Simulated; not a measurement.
**Yb: field-gradient calculation**

- system: Yb (1 atom in the cell)
- method: DFT, LDA, PAW with the program's default frozen-core files, scalar-relativistic, no spin polarisation

The structure derives from an entry of the Crystallography Open Database. Its volume is 0.96 times that of the source entry. It belongs to a series of runs on one base structure; here: functional lda, volume scaled by 0.96, PAW files. Figures and captions count atoms from 1; the log counts them from 0 in places.

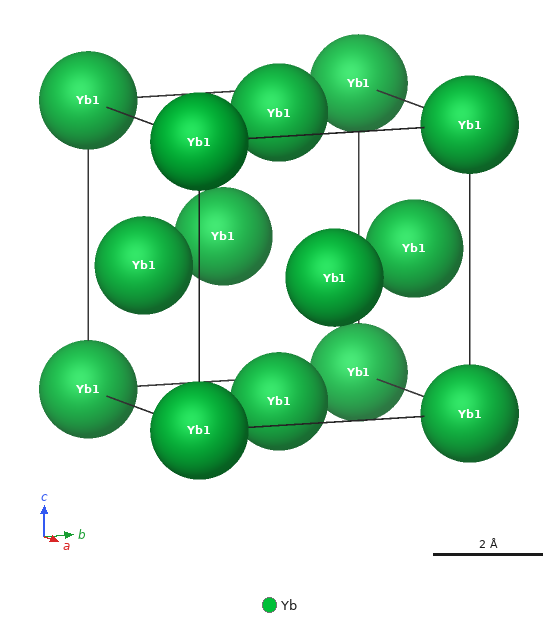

*The input geometry (spheres-only view of the cell 4 times as large as that of the calculation, set on its symmetry axes, seen slightly off an axis; atoms are numbered from 1 in the order of the input). An atom can appear more than once, as a periodic image.*

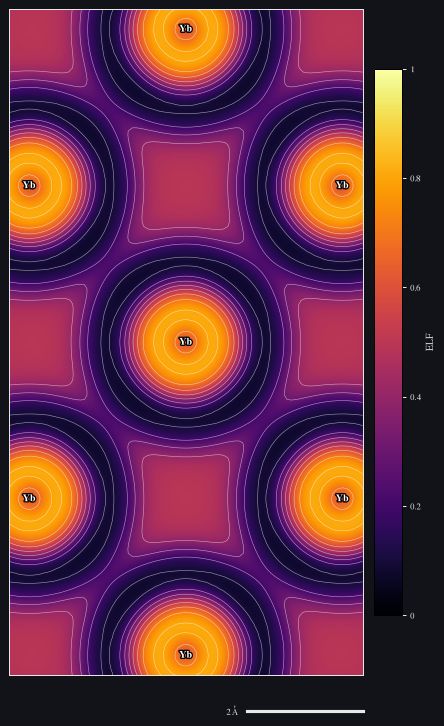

*Electron localisation function on the (001) plane of the conventional cell.*

Atoms in the plane: Yb. Yb–Yb (3.83 Å): the ELF is about 0.25 at the midpoint (no shared electron pair). The strong features right at Yb lie inside the PAW spheres (semicore, d or f shells) and say nothing about bonding. The fields are those of the smooth PAW valence density.

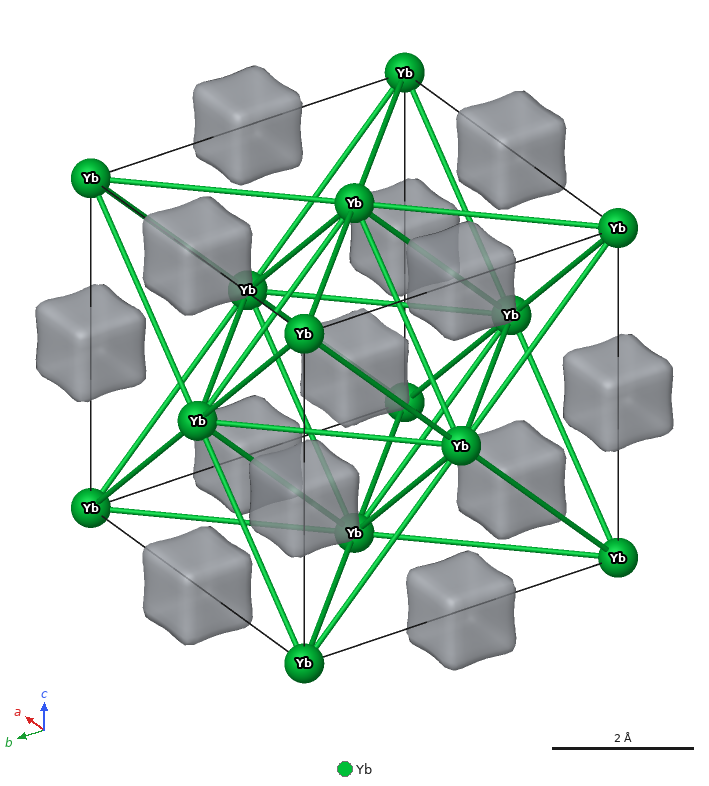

*Isosurface of the electron localisation function at 0.45 (grey), seen at an oblique angle. Only the valence region is drawn (cores and ρ < 0.01 e/Å³ removed). Sticks mark near contacts. The outline is the cell set on symmetry axes.*

Along the contacts the grid gives the following. Yb–Yb (3.83 Å): the ELF is about 0.25 at the midpoint; no localised pair between them.

These pictures come from the run below.

Input file:
```yaml
crystal:
  lattice:
    - [0.0, 2.7060265364, 2.7060265364]
    - [2.7060265364, 0.0, 2.7060265364]
    - [2.7060265364, 2.7060265364, 0.0]
  atoms:
    - { symbol: Yb, position: [0.0, 0.0, 0.0] }
kpoints:
  mp_grid: { grid: [12, 12, 12] }
scf:
  occupations: { method: fermi_dirac, width: 0.05 }
hamiltonian:
  xc: lda
  pseudopotentials: { kind: paw }
output:
  forces: true
  stress: true
  eigenvalues: true
  efg: { contact_densities: true }
  write_density: true
  write_potential: true
  elf: true
  volumetric_format: npy
```

Launched with:
```bash
dft run input.yaml --threads 1 --pin off --max-ram 3072MiB --backend cpu --events-out ev --progress --plain --runs-dir out
```

Log:
```
Yb: output.efg is read without spin–orbit coupling, which moves field gradients at and beside such atoms by some per cent and up to a factor of two; PAW files take it under magnetization.noncollinear and magnetization.spin_orbit
Engine: dft, aarch64-unknown-linux-gnu
Pseudopotentials: kind: paw
Pseudopotential: Yb, paw, valence charge 24, recommended cutoff 420 eV (normal), Yb.paw
Functional definition: SPW92
  exchange = slater_x
  correlation = pw_c
Crystal: 1 atoms, lattice volume = 39.630 Å³
Basis set: ecut = 420 eV, 749 PW (Γ)
Bands: 16, of which v1, the nominal top of the filled ones, is band 12 counted from 1 (11 counted from 0)
Symmetry: 48 space group operations
Space group: Fm-3m (ITA 225), of the structure as read, at distance tolerance 3.4e-5 Å
k-points: 72 of 1728
Non-local potential: Yb, projectors of the file, l = 0: 3, l = 1: 2, l = 2: 2, l = 3: 3
PAW form: soft (Blöchl's): semilocal exchange-correlation on the pseudo side does not see the compensation charge
PAW frozen core: Yb, regenerated for the run's functional, and the local potential with it (the file was generated under x = pbe(κ = 0.804, μ = 0.2195149727645171), c = pbe(β = 0.06672455060314922))
PAW one-centre angular grid: Yb, 590 points (default); XC on 64 Gauss nodes
Initial density: superposition of atomic densities (neutral atoms: chi_scale 0, normalization atom), corrected by the library's trained network
Initial wavefunctions: pseudopotential atomic-orbital guess
Functional: x = slater, c = lda
SCF iter   1: F=—  HF=-13560.551760 eV  |F-HF|=—  |Δ(HF+E_count)|=         —  Δρ=1.91e-2  dr2=1.23e-1  ethr=1.77e-3  ⟨swp⟩=5.4  Hψ=5841  notcnv=0
preconditioner: auto → none  [insulator: Δε(μ)=0.135 eV  Ē_g=9.816 eV  σ=0.050 eV  W_gap=0.58  n_scr=14 (ndim 8)  ℏωp=27.7 eV  f_vac=0.000  D(μ)=0.67/eV (n_scr^D=0)  ε∞_Penn≈8.9]
SCF iter   2: F=—  HF=-13560.530332 eV  |F-HF|=—  |Δ(HF+E_count)|=   2.14e-2  Δρ=1.90e-3  dr2=1.05e-3  ethr=5.11e-4  ⟨swp⟩=2.3  Hψ=2724  notcnv=0
SCF iter   3: F=—  HF=-13560.529444 eV  |F-HF|=—  |Δ(HF+E_count)|=   8.88e-4  Δρ=2.28e-3  dr2=1.76e-3  ethr=4.37e-6  ⟨swp⟩=2.3  Hψ=2121  notcnv=0
SCF iter   4: F=—  HF=-13560.529273 eV  |F-HF|=—  |Δ(HF+E_count)|=   1.71e-4  Δρ=3.12e-4  dr2=2.40e-5  ethr=4.37e-6  ⟨swp⟩=1.1  Hψ=1208  notcnv=0
SCF iter   5: F=—  HF=-13560.529274 eV  |F-HF|=—  |Δ(HF+E_count)|=   6.13e-7  Δρ=8.87e-5  dr2=1.93e-6  ethr=9.99e-8  ⟨swp⟩=2.5  Hψ=1961  notcnv=0
SCF iter   6: F=—  HF=-13560.529273 eV  |F-HF|=—  |Δ(HF+E_count)|=   6.95e-7  Δρ=6.26e-5  dr2=1.39e-6  ethr=8.06e-9  ⟨swp⟩=2.0  Hψ=2020  notcnv=0
SCF iter   7: F=—  HF=-13560.529273 eV  |F-HF|=—  |Δ(HF+E_count)|=   1.50e-7  Δρ=2.03e-5  dr2=1.51e-7  ethr=5.78e-9  ⟨swp⟩=1.9  Hψ=1552  notcnv=0
SCF iter   8: F=-13560.529273 eV  HF=-13560.529273 eV  |F-HF|=9.84e-9  |Δ(HF+E_count)|=   1.23e-8  Δρ=4.63e-6  dr2=7.31e-9  ethr=4.17e-10  ⟨swp⟩=9.6  Hψ=8309  notcnv=0
SCF 1 converged in 8 iterations: F = -13560.529273 eV  dr2 = 7.31e-9
  greatest PAW one-centre occupation: 0.997 electrons in one spin orbital (limit 2), on the Yb atom at site 0 (counted from 0), in its partial waves of l = 0
SCF converged after 8 iterations
Free energy (F): -13560.529273 eV
Harris-Foulkes:  -13560.529273 eV  (|F-HF|=9.84e-9)
Internal energy: -13560.518289 eV  (E = F + TS)
E sigma→0 (E₀):  -13560.523781 eV
Entropy (-TS):   -0.010984 eV (-10.984 meV/atom)
Fermi energy:    9.240339 eV
--- Per-component energies (eV) ---
  E_band       = -35.101096
  E_kinetic    = 351.350535
  E_local      = -6508.451820  (includes V_loc(G=0)·N_el)
  E_nonlocal   = 564.744508
  E_hartree    = 2825.516412
  E_xc         = -159.699522
  E_vxc        = -200.091863  (∫ρ·V_xc dr)
  E_paw        = -7122.916528  (= ΣΔE_a)
  E_vpaw       = 106.305696  (= ΣTr[D̂ρ^β])
  E_aug_tail   = 0.000002  (compensation charges beyond the density's cutoff)
  E_ewald      = -3513.245641
  E_core_change = 2.183765  (= ΣΔE_core)
  E_smearing   = -0.010984  (= −TS)
  E_closure    = -0.000000  (closes the sum)
  Σ components = -13560.529273   (vs F -13560.529273, Δ=0.00e0)
--- Forces (eV/Å), atoms counted from 1 ---
  atom   1  Yb     0.00000000    -0.00000000    -0.00000000
  max |Σ_I F_I| component: 3.94e-31 eV/Å
--- Stress (GPa, compression-positive) ---
       -4.206853       0.000000      -0.000000
       -0.000000      -4.206853      -0.000000
        0.000000       0.000000      -4.206853
  P = ⅓ Tr σ = -4.2069 GPa (-42.069 kbar)
--- PAW observables at the nuclei: V_zz in 10²¹ V/m², potentials from the cell's mean, atoms counted from 1 ---
  atom   1  Yb V_zz =    +0.000000   η = 0.0000   by run symmetry: forbidden
            electrostatic potential = -13557.979822 V   contact ρ = 6404809.050890 e/Å³
--- Band table (eV; the first three rows and the last of 72) ---
  k-point 0: bands = ["-42.4401", "-14.7121", "-14.7121", "-14.7121", "4.2563", "8.7473", "8.8302", "8.8302", "8.8302", "8.9158", "8.9158", "8.9158", "11.9026", "11.9026", "11.9026", "13.8069"]
  k-point 1: bands = ["-42.4394", "-14.7293", "-14.7145", "-14.7145", "4.4034", "8.7490", "8.8278", "8.8334", "8.8334", "8.9083", "8.9083", "8.9160", "11.7089", "11.9768", "11.9768", "13.7219"]
  k-point 2: bands = ["-42.4375", "-14.7759", "-14.7209", "-14.7209", "4.8300", "8.7542", "8.8215", "8.8422", "8.8422", "8.8900", "8.8900", "8.9166", "11.2420", "12.1215", "12.1215", "13.6061"]
  k-point 71: bands = ["-42.4262", "-14.8758", "-14.8758", "-14.8061", "8.7897", "8.7977", "8.8341", "8.8341", "8.8489", "8.8489", "8.8715", "9.2848", "9.9602", "9.9602", "11.6485", "15.4943"]
```

File v_z.tsv:
```
# z_ang	v_es[eV]	v_tot[eV]
# format = dft-planar-average/11
# xc	lda
# density_cutoff_ev	1680
# datasets	Yb=:simpson_from_first_knot:soft:shift=-2714707
# lattice	0.000000000	2.706026536	2.706026536
# lattice	2.706026536	0.000000000	2.706026536
# lattice	2.706026536	2.706026536	0.000000000
# sites	1
# site	70	0.000000000	0.000000000	0.000000000
0.000000	-2.389447e0	-1.349452e1
0.141737	-2.119221e0	-1.315572e1
0.283474	-1.340186e0	-1.217307e1
0.425211	-1.413991e-1	-1.064313e1
0.566948	1.348501e0	-8.712248e0
0.708685	2.997210e0	-6.546172e0
0.850422	4.694349e0	-4.301872e0
0.992159	6.341886e0	-2.124597e0
1.133896	7.816254e0	-1.754020e-1
1.275633	8.980045e0	1.382393e0
1.417370	9.773847e0	2.475832e0
1.559107	1.028060e1	3.188716e0
1.700844	1.060353e1	3.636192e0
1.842581	1.076391e1	3.854131e0
1.984318	1.076391e1	3.854131e0
2.126055	1.060353e1	3.636192e0
2.267792	1.028060e1	3.188716e0
2.409529	9.773847e0	2.475832e0
2.551266	8.980045e0	1.382393e0
2.693003	7.816254e0	-1.754020e-1
2.834740	6.341886e0	-2.124597e0
2.976477	4.694349e0	-4.301872e0
3.118214	2.997210e0	-6.546172e0
3.259951	1.348501e0	-8.712248e0
3.401688	-1.413991e-1	-1.064313e1
3.543425	-1.340186e0	-1.217307e1
3.685162	-2.119221e0	-1.315572e1
```

Summary:

```tsv
quantity	value
outcome	converged
space group (tolerance 0.01 Å)	Fm-3m (225)
electrons treated	24
free energy	−13560.5293 eV
Fermi energy	9.240 eV
pressure	−4.21 GPa
field gradient V_zz (10²¹ V/m²)	zero at all sites
largest force (length of the vector)	under 0.001 eV/Å
hardware	1 thread of Arm Neoverse V1, 24 GiB of memory available, shared host
wall time	5.2 s
peak memory	0.38 GiB
```

Remarks:

The program warns: the field gradients leave out spin–orbit coupling.
